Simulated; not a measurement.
# V_O (0) in a 24-atom cell of ScOF (P2_1/c)

One charge state (0) of a vacancy in ScOF (P2_1/c), run in a cell of 24 host atoms with 1 O taken out.

Calculated with an electronic-structure code; plane-wave PAW DFT, LDA; relaxation and single points of a defect supercell.

## Step 1: The structure

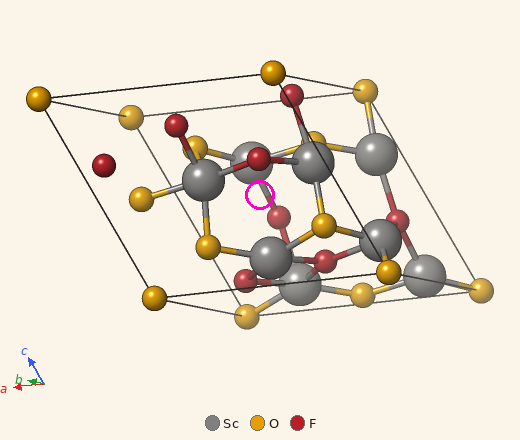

The cell as given, from a free direction (scandium grey, oxygen orange, fluorine red). A ring marks the centre wherever it is empty. Bonds to atoms that aren't drawn are left out. Some periodic images of atoms are drawn too.

The cell holds 23 atoms: 8 Sc, 7 O and 8 F. Its edges and angles: a = 7.229 Å, b = 6.580 Å, c = 7.183 Å, α = 63.2°, β = 66.1°, γ = 62.5°. It derives from ScOF (space group P2_1/c). Nearest the centre at fractional (0.393, 0.595, 0.860): Sc5 at 2.04 Å, Sc3 at 2.06 Å, Sc7 at 2.06 Å, Sc2 at 2.10 Å, F22 at 2.52 Å, O10 at 2.54 Å, O12 at 2.58 Å, O11 at 2.58 Å.

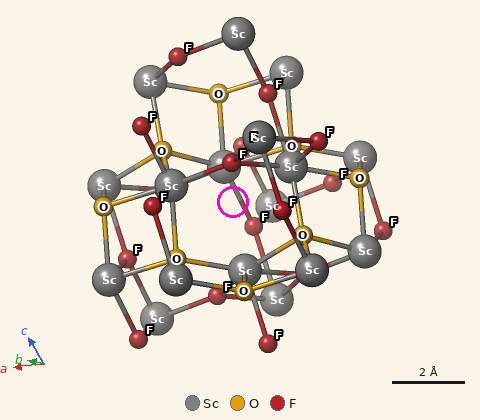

The atoms within 5 Å of the centre. A ring marks the centre wherever it is empty.

Screening for the image-charge correction: ε∞ = principal values (3.34, 3.98, 4.07), ε0 = principal values (8.42, 12.91, 13.84), computed on the host (DFPT, PBEsol, on the LDA cell), and a cell off the functional's own equilibrium shifts the ionic part.

The cell's shortest repeat is 6.6 Å.

## Step 2: Relaxation, LDA

Each atom starts 0.05 Å or so off its site in a random direction. Forces are taken at one point at (¼, ¼, ¼).

File q0.relax/input.yaml:

```yaml
crystal:
  lattice:
    - [-0.89416533, 5.06642423, 5.07834328]
    - [4.19723903, 0.0, 5.0670198]
    - [5.09140436, 5.06642423, -0.01132348]
  atoms:
    - { symbol: Sc, position: [0.03325598, 0.25494326, 0.43756937] }
    - { symbol: Sc, position: [0.53325598, 0.75494326, 0.93756937] }
    - { symbol: Sc, position: [0.43756937, 0.77423139, 0.53325598] }
    - { symbol: Sc, position: [0.93756937, 0.27423139, 0.03325598] }
    - { symbol: Sc, position: [0.46674402, 0.24505674, 0.06243063] }
    - { symbol: Sc, position: [0.96674402, 0.74505674, 0.56243063] }
    - { symbol: Sc, position: [0.06243063, 0.72576861, 0.96674402] }
    - { symbol: Sc, position: [0.56243063, 0.22576861, 0.46674402] }
    - { symbol: O, position: [0.10650854, 0.90539729, 0.63976347] }
    - { symbol: O, position: [0.60650854, 0.40539729, 0.13976347] }
    - { symbol: O, position: [0.13976347, 0.34833069, 0.10650854] }
    - { symbol: O, position: [0.63976347, 0.84833069, 0.60650854] }
    - { symbol: O, position: [0.39349146, 0.59460271, 0.86023653] }
    - { symbol: O, position: [0.89349146, 0.09460271, 0.36023653] }
    - { symbol: O, position: [0.36023653, 0.15166931, 0.39349146] }
    - { symbol: O, position: [0.86023653, 0.65166931, 0.89349146] }
    - { symbol: F, position: [0.02013192, 0.63726424, 0.30559629] }
    - { symbol: F, position: [0.52013192, 0.13726424, 0.80559629] }
    - { symbol: F, position: [0.30559629, 0.53700755, 0.52013192] }
    - { symbol: F, position: [0.80559629, 0.03700755, 0.02013192] }
    - { symbol: F, position: [0.47986808, 0.86273576, 0.19440371] }
    - { symbol: F, position: [0.97986808, 0.36273576, 0.69440371] }
    - { symbol: F, position: [0.19440371, 0.96299245, 0.97986808] }
    - { symbol: F, position: [0.69440371, 0.46299245, 0.47986808] }
  supercell: [1, 1, 1]
  defects: [{ vacancy: 12 }]
basis:
  ecutwfc: 420
  xc_grid: 2
hamiltonian:
  xc: lda
  pseudopotentials: { kind: paw, paw: { folder: soft_1 }, xc_functional: pbe }
kpoints:
  mp_grid: { grid: [1, 1, 1], shift: [0.25, 0.25, 0.25] }
scf:
  occupations: { method: fixed }
  max_iter: 60
output:
  forces: true
  charged_corrections:
    epsilon: [[3.35, 0.0, -0.09], [0.0, 4.07, 0.0], [-0.09, 0.0, 3.97]]
    static_epsilon: [[8.55, 0.0, -0.76], [0.0, 13.84, 0.0], [-0.76, 0.0, 12.78]]
relax:
  f_tol: 0.02
  max_steps: 80
  random_displacement: { amplitude: 0.05, seed: 2869 }
checkpoint:
  write: "../q0.relax.run"
  compress: false
  write_wavefunctions: true
  write_every: 100000
```

On the command line:

```
dft run input.yaml --threads 4 --pin off --max-ram 15073MiB --backend cpu --events-out ev --progress --plain --runs-dir out
```

Numbers of over 12 decimals in the logs are rounded to 6 here.

Output:

```text
[... repeated set-up lines and file paths are left out, and long positions are rounded to six places ...]
Engine: dft, x86_64-unknown-linux-gnu
Pseudopotentials: kind: paw
Pseudopotential: Sc, paw, valence charge 11, recommended cutoff 420 eV (normal), soft_1/Sc.paw
Pseudopotential: O, paw, valence charge 6, recommended cutoff 420 eV (normal), soft_1/O.paw
Pseudopotential: F, paw, valence charge 7, recommended cutoff 420 eV (normal), soft_1/F.paw
Functional definition: SPW92
  exchange = slater_x
  correlation = pw_c
Crystal: 23 atoms, lattice volume = 261.891 Å³
Basis set: ecut = 420 eV, 5067 PW (Γ), exchange–correlation on 100×90×100 points (8 copies of the dense FFT grid, shifted against one another)
Bands: 116, of which v1, the nominal top of the filled ones, is band 93 counted from 1 (92 counted from 0)
Symmetry: 1 space group operations
k-points: 1
Non-local potential: Sc, projectors of the file, l = 0: 3, l = 1: 2, l = 2: 3, l = 3: 1
Non-local potential: O, projectors of the file, l = 0: 2, l = 1: 2, l = 2: 1
Non-local potential: F, projectors of the file, l = 0: 2, l = 1: 2, l = 2: 1
PAW form: soft (Blöchl's): semilocal exchange-correlation on the pseudo side does not see the compensation charge
PAW frozen core: Sc, regenerated for the run's functional, and the local potential with it (the file was generated under x = pbe(κ = 0.804, μ = 0.219515), c = pbe(β = 0.066725))
PAW frozen core: O, regenerated for the run's functional, and the local potential with it (the file was generated under x = pbe(κ = 0.804, μ = 0.219515), c = pbe(β = 0.066725))
PAW frozen core: F, regenerated for the run's functional, and the local potential with it (the file was generated under x = pbe(κ = 0.804, μ = 0.219515), c = pbe(β = 0.066725))
PAW one-centre angular grid: Sc, 590 points (default); XC on 64 Gauss nodes
PAW one-centre angular grid: O, 110 points (default); XC on 64 Gauss nodes
PAW one-centre angular grid: F, 110 points (default); XC on 64 Gauss nodes
Initial density: superposition of atomic densities (chi_scale 0.1, normalization cell, long waves kept (reshape's long-wave potential 0.16 eV rms))
Initial wavefunctions: pseudopotential atomic-orbital guess
Functional: x = slater, c = lda
SCF iter   1: F=—  HF=-27043.719542 eV  |F-HF|=—  |Δ(HF+E_count)|=         —  Δρ=3.67e-1  dr2=4.83e2  ethr=3.10e-3  ⟨swp⟩=5.0  Hψ=387  notcnv=0  defer=21
preconditioner: auto → Resta (q_TF=auto, 2.577 Å⁻¹)  ε∞=7.8  [insulator: Δε(μ)=0.118 eV  Ē_g=9.686 eV  n_scr=70 (ndim 8)  ℏωp=25.3 eV  f_vac=0.000  ε∞_Penn≈7.8]
SCF iter   2: F=—  HF=-27018.712019 eV  |F-HF|=—  |Δ(HF+E_count)|=    2.50e1  Δρ=2.29e-1  dr2=7.74e1  ethr=3.10e-3  ⟨swp⟩=5.0  Hψ=408  notcnv=0  defer=18
SCF iter   3: F=—  HF=-26998.985251 eV  |F-HF|=—  |Δ(HF+E_count)|=    1.97e1  Δρ=8.14e-2  dr2=1.28e1  ethr=3.10e-3  ⟨swp⟩=3.0  Hψ=251  notcnv=0  defer=20
SCF iter   4: F=—  HF=-26996.183802 eV  |F-HF|=—  |Δ(HF+E_count)|=    2.80e0  Δρ=2.32e-2  dr2=2.33e0  ethr=3.10e-3  ⟨swp⟩=3.0  Hψ=218  notcnv=0  defer=20
SCF iter   5: F=—  HF=-26995.674090 eV  |F-HF|=—  |Δ(HF+E_count)|=   5.10e-1  Δρ=1.67e-2  dr2=1.08e0  ethr=1.25e-3  ⟨swp⟩=2.0  Hψ=129  notcnv=0  defer=20
SCF iter   6: F=—  HF=-26995.483678 eV  |F-HF|=—  |Δ(HF+E_count)|=   1.90e-1  Δρ=1.17e-2  dr2=5.09e-1  ethr=5.80e-4  ⟨swp⟩=2.0  Hψ=145  notcnv=0  defer=21
SCF iter   7: F=—  HF=-26995.350306 eV  |F-HF|=—  |Δ(HF+E_count)|=   1.33e-1  Δρ=5.30e-3  dr2=1.08e-1  ethr=2.73e-4  ⟨swp⟩=2.0  Hψ=168  notcnv=0  defer=21
SCF iter   8: F=—  HF=-26995.322736 eV  |F-HF|=—  |Δ(HF+E_count)|=   2.76e-2  Δρ=2.63e-3  dr2=2.60e-2  ethr=5.82e-5  ⟨swp⟩=3.0  Hψ=143  notcnv=0  defer=21
SCF iter   9: F=—  HF=-26995.314888 eV  |F-HF|=—  |Δ(HF+E_count)|=   7.85e-3  Δρ=7.60e-4  dr2=2.42e-3  ethr=1.40e-5  ⟨swp⟩=3.0  Hψ=162  notcnv=0  defer=21
SCF iter  10: F=—  HF=-26995.314175 eV  |F-HF|=—  |Δ(HF+E_count)|=   7.13e-4  Δρ=1.78e-4  dr2=6.93e-5  ethr=1.30e-6  ⟨swp⟩=3.0  Hψ=174  notcnv=0  defer=21
SCF iter  11: F=—  HF=-26995.314174 eV  |F-HF|=—  |Δ(HF+E_count)|=   8.41e-7  Δρ=6.04e-5  dr2=1.04e-5  ethr=3.73e-8  ⟨swp⟩=2.0  Hψ=179  notcnv=0  defer=21
SCF iter  12: F=-26995.314171 eV  HF=-26995.314174 eV  |F-HF|=2.83e-6  |Δ(HF+E_count)|=   2.17e-8  Δρ=4.06e-5  dr2=3.67e-6  ethr=5.38e-9  ⟨swp⟩=4.0  Hψ=317  notcnv=0
SCF 1 converged in 12 iterations: F = -26995.314171 eV  dr2 = 3.67e-6
  greatest PAW one-centre occupation: 0.999 electrons in one spin orbital (limit 2), on the Sc atom at site 7 (counted from 0), in its partial waves of l = 0
relax step   1: F+E_penalty+E_count = -26995.31417138 eV  Δ(F+E_penalty+E_count) = +0.000e0 eV  max|allowed force component| = 1.077e0 eV/Å  Δτ_max = 0.0000 Å  (12 SCF iters, dr2 threshold 1.00e-5 eV, accepted)
[... the SCF cycles and remarks between the steps are left out from here to the last step ...]
relax step   2: F+E_penalty+E_count = -26995.65848261 eV  Δ(F+E_penalty+E_count) = -3.443e-1 eV  max|allowed force component| = 4.015e-1 eV/Å  Δτ_max = 0.0716 Å  (6 SCF iters, dr2 threshold 7.24e-5 eV, accepted)
relax step   3: F+E_penalty+E_count = -26995.73556055 eV  Δ(F+E_penalty+E_count) = -7.708e-2 eV  max|allowed force component| = 2.309e-1 eV/Å  Δτ_max = 0.1236 Å  (6 SCF iters, dr2 threshold 1.01e-5 eV, accepted)
relax step   4: F+E_penalty+E_count = -26995.75136388 eV  Δ(F+E_penalty+E_count) = -1.580e-2 eV  max|allowed force component| = 7.391e-2 eV/Å  Δτ_max = 0.0306 Å  (5 SCF iters, dr2 threshold 7.42e-6 eV, accepted)
relax step   5: F+E_penalty+E_count = -26995.75259159 eV  Δ(F+E_penalty+E_count) = -1.228e-3 eV  max|allowed force component| = 2.299e-2 eV/Å  Δτ_max = 0.0197 Å  (6 SCF iters, dr2 threshold 5.60e-7 eV, accepted)
SCF iter   1: F=—  HF=-26995.753030 eV  |F-HF|=—  |Δ(HF+E_count)|=         —  Δρ=5.13e-4  dr2=4.81e-4  ethr=2.33e-6  ⟨swp⟩=4.0  Hψ=219  notcnv=0  defer=21
SCF iter   2: F=—  HF=-26995.752876 eV  |F-HF|=—  |Δ(HF+E_count)|=   1.54e-4  Δρ=2.33e-4  dr2=8.52e-5  ethr=2.59e-7  ⟨swp⟩=2.0  Hψ=169  notcnv=0  defer=18
SCF iter   3: F=—  HF=-26995.752830 eV  |F-HF|=—  |Δ(HF+E_count)|=   4.67e-5  Δρ=9.39e-5  dr2=1.81e-5  ethr=4.58e-8  ⟨swp⟩=2.0  Hψ=157  notcnv=0  defer=18
SCF iter   4: F=—  HF=-26995.752826 eV  |F-HF|=—  |Δ(HF+E_count)|=   3.80e-6  Δρ=2.52e-5  dr2=6.76e-7  ethr=9.75e-9  ⟨swp⟩=2.0  Hψ=151  notcnv=0  defer=18
SCF iter   5: F=-26995.752826 eV  HF=-26995.752826 eV  |F-HF|=5.60e-8  |Δ(HF+E_count)|=   7.46e-8  Δρ=6.36e-6  dr2=8.75e-8  ethr=5.38e-11  ⟨swp⟩=6.0  Hψ=354  notcnv=0
SCF 6 converged in 5 iterations: F = -26995.752826 eV  dr2 = 8.75e-8
relax step   6: F+E_penalty+E_count = -26995.75282558 eV  Δ(F+E_penalty+E_count) = -2.340e-4 eV  max|allowed force component| = 4.406e-3 eV/Å  Δτ_max = 0.0061 Å  (5 SCF iters, accepted)
NSCF: frozen V_eff on 1 k-points
the band table was solved once a step of the walk had ended and its energy, with any forces and stress, was formed, with the checks that follow a solve (581 applications of the Hamiltonian). They found nothing against the state; [...]
SCF converged after 5 iterations
Free energy (F): -26995.752826 eV
Harris-Foulkes:  -26995.752826 eV  (|F-HF|=5.60e-8)
Internal energy: -26995.752826 eV  (E = F + TS)
E sigma→0 (E₀):  -26995.752826 eV
Fermi energy:    10.449134 eV
--- Per-component energies (eV) ---
  E_band       = -1432.968030
  E_kinetic    = 4429.734939
  E_local      = -12905.070723  (includes V_loc(G=0)·N_el)
  E_nonlocal   = 2237.120728
  E_hartree    = 4675.939616
  E_xc         = -1792.334773
  E_vxc        = -2277.537551  (∫ρ·V_xc dr)
  E_paw        = -10144.204790  (= ΣΔE_a)
  E_vpaw       = -2269.104799  (= ΣTr[D̂ρ^β])
  E_aug_tail   = 0.011504  (compensation charges beyond the density's cutoff)
  E_ewald      = -13500.973175
  E_core_change = 4.023849  (= ΣΔE_core)
  E_smearing   = -0.000000  (= −TS)
  E_closure    = 0.000000  (closes the sum)
  Σ components = -26995.752826   (vs F -26995.752826, Δ=0.00e0)
--- Forces (eV/Å), atoms counted from 1 ---
  atom   1  Sc     0.00065061     0.00155862    -0.00160521
  atom   2  Sc    -0.00172936    -0.00157554     0.00250946
  atom   3  Sc     0.00182623     0.00230513     0.00043389
  atom   4  Sc    -0.00125299    -0.00057081     0.00197177
  atom   5  Sc    -0.00078599     0.00041444     0.00152152
  atom   6  Sc     0.00440751     0.00251270    -0.00223191
  atom   7  Sc     0.00098548    -0.00166241     0.00032066
  atom   8  Sc     0.00111418     0.00180577    -0.00206195
  atom   9  O     -0.00133700    -0.00110486     0.00159437
  atom  10  O     -0.00117265    -0.00063233     0.00130417
  atom  11  O      0.00108441    -0.00088529    -0.00048611
  atom  12  O      0.00072481     0.00040325     0.00105505
  atom  13  O      0.00042432     0.00088654     0.00030051
  atom  14  O     -0.00029529    -0.00082255     0.00048419
  atom  15  O     -0.00101592    -0.00083703    -0.00121451
  atom  16  F     -0.00031738     0.00004758     0.00050519
  atom  17  F     -0.00113337     0.00058630     0.00048889
  atom  18  F     -0.00082537    -0.00082590     0.00078609
  atom  19  F      0.00108572    -0.00015835     0.00041683
  atom  20  F      0.00024531     0.00015468    -0.00164889
  atom  21  F     -0.00122801    -0.00166772    -0.00102798
  atom  22  F      0.00018905     0.00001317    -0.00242218
  atom  23  F     -0.00161406    -0.00004756    -0.00096836
  max |Σ_I F_I| component: 1.02e-4 eV/Å
--- Band table (eV) ---
  k-point 0: bands = ["-39.3875", "-39.3632", "-39.3467", "-39.3090", [... 108 left out ...] "13.5042", "13.6907", "13.7842", "13.8795"]
--- Relaxed structure (6 steps of the walk, 6 accepted, 0 SCFs on fresh bases) ---
  F+E_penalty+E_count = -26995.75282558 eV   max|allowed force component| = 4.406e-3 eV/Å
  atoms:
    - { symbol: Sc, position: [0.035385, 0.251605, 0.439480] }
    - { symbol: Sc, position: [0.533288, 0.755992, 0.941655] }
    - { symbol: Sc, position: [0.440400, 0.773752, 0.531464] }
    - { symbol: Sc, position: [0.938236, 0.274766, 0.032408] }
    - { symbol: Sc, position: [0.468217, 0.242163, 0.065322] }
    - { symbol: Sc, position: [0.968062, 0.742553, 0.566327] }
    - { symbol: Sc, position: [0.061703, 0.723916, 0.972390] }
    - { symbol: Sc, position: [0.562449, 0.224127, 0.467921] }
    - { symbol: O, position: [0.110580, 0.900284, 0.643719] }
    - { symbol: O, position: [0.603107, 0.407993, 0.134976] }
    - { symbol: O, position: [0.144227, 0.350697, 0.103332] }
    - { symbol: O, position: [0.636366, 0.842237, 0.612229] }
    - { symbol: O, position: [0.894266, 0.092892, 0.361482] }
    - { symbol: O, position: [0.360024, 0.152531, 0.396240] }
    - { symbol: O, position: [0.862386, 0.648171, 0.894744] }
    - { symbol: F, position: [0.029239, 0.635024, 0.307519] }
    - { symbol: F, position: [0.532489, 0.138806, 0.802896] }
    - { symbol: F, position: [0.305161, 0.526528, 0.533524] }
    - { symbol: F, position: [0.805211, 0.033398, 0.029397] }
    - { symbol: F, position: [0.457496, 0.866275, 0.198421] }
    - { symbol: F, position: [0.970753, 0.362746, 0.696218] }
    - { symbol: F, position: [0.199469, 0.967658, 0.962334] }
    - { symbol: F, position: [0.698030, 0.471496, 0.466754] }
```

Elapsed: 8.1 s, on 4 threads of Intel Xeon Platinum 8175M at 2.50GHz (Skylake/Cascade Lake), shared host; peak memory 0.53 GiB; 27 s of CPU time.

The steps of the relaxation:

```tsv
step	energy less that of the first step (eV)	largest force component (eV/Å)
1	0.0000	1.0766
2	-0.3443	0.4015
3	-0.4214	0.2309
4	-0.4372	0.0739
5	-0.4384	0.0230
6	-0.4387	0.0044
```

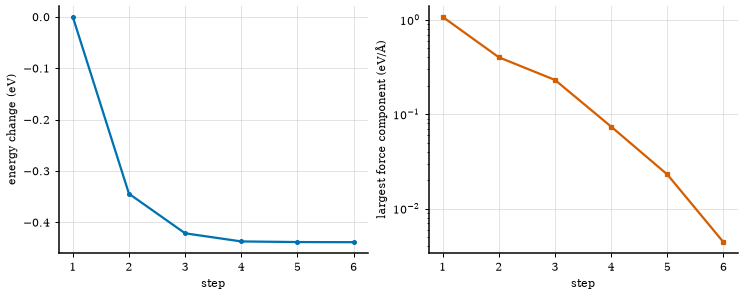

Energy and largest force along the relaxation.

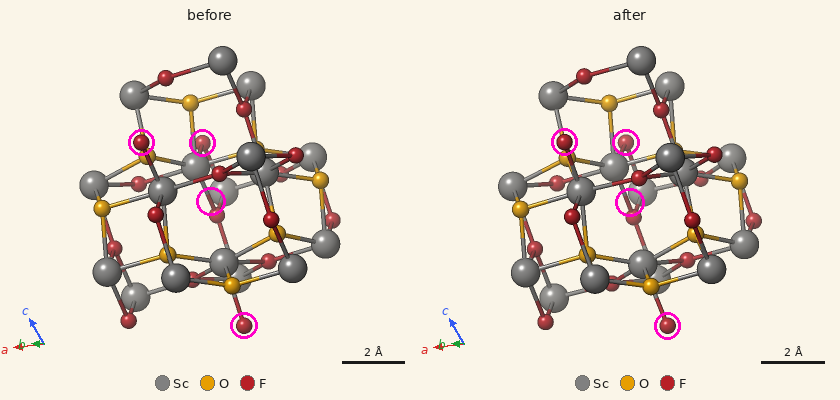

Before and after: the atoms that start within 5 Å of the centre. F20, which moves most, is ringed if it is among them. A ring with no atom in it marks the empty centre.

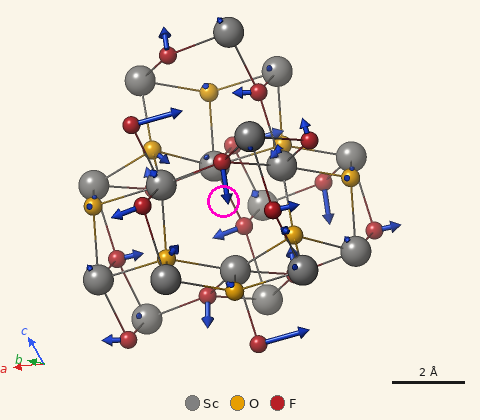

Displacements in the relaxation from the typed sites near the centre, exaggerated, the mean shift taken out; the longest in the cell stands for 0.15 Å. A ring marks the centre wherever it is empty.

The atoms that moved most (Å, from the sites as typed, ahead of the random displacement, the mean shift of all atoms taken out):

```tsv
atom	dx	dy	dz	length
F20	0.055	-0.100	-0.094	0.147
F22	-0.075	-0.070	0.052	0.115
F23	-0.035	-0.055	0.064	0.091
F17	-0.019	0.042	0.073	0.086
F18	0.024	0.059	-0.053	0.083
F21	0.017	-0.044	-0.044	0.064
F16	-0.008	0.049	0.037	0.062
F19	0.032	0.038	-0.018	0.053
```

The relaxed structure:

```xyz
23
Lattice="-0.8942 5.0664 5.0783 4.1972 0.0000 5.0670 5.0914 5.0664 -0.0113" Properties=species:S:1:pos:R:3 pbc="T T T"
Sc    3.2620    2.4059    1.4496
Sc    7.4906    7.4727    6.5282
Sc    5.5597    4.9239    6.1511
Sc    0.4793    4.9177    6.1566
Sc    0.9303    2.7031    3.6041
Sc    5.1345    7.7739    8.6723
Sc    7.9341    5.2392    3.9704
Sc    2.8202    5.2203    3.9867
O     6.9573    3.8216    5.1160
O     1.8604    3.7394    5.1286
O     1.8691    1.2542    2.5083
O     6.0832    6.3259    7.4924
O     1.4307    6.3622    5.0080
O     2.3357    3.8316    2.5967
O     6.5049    8.9024    7.6537
F     4.2049    1.7062    3.3627
F     4.1943    6.7656    3.3984
F     4.6535    4.2491    4.2116
F    -0.4301    4.2285    4.2580
F     4.2371    3.3232    6.7105
F     4.1992    8.4456    6.7600
F     8.7828    5.8862    5.9052
F     3.7313    5.9013    5.9286
```

The largest force component ends at 0.0044 eV/Å, within the tolerance of 0.02 eV/Å. The energy fell by 0.44 eV, counted from the randomly displaced start.

The atoms nearest to the centre after the run:

```tsv
atom	distance (Å)
Sc5	2.061
Sc3	2.071
Sc7	2.071
Sc2	2.127
F22	2.477
O10	2.494
O12	2.530
O11	2.542
O9	2.570
```

[end of part 1 of 2]

[Logs are printed without paths, hosts, clocks, repeated set-up lines and the standing remarks that a program may print on its own settings, such as how far it seeks lower states.]

[Hosts, paths, dates, database ids (printed as entryN), source tags and the programs' standing remarks are cut or masked in the printed files.]

[A defect's name tells the site on which it was built; relaxed atoms can leave that site.]

[For some hosts the program warned that the k-mesh of the response run may be too coarse for force constants and the static dielectric constant; such warnings are not shown here.]
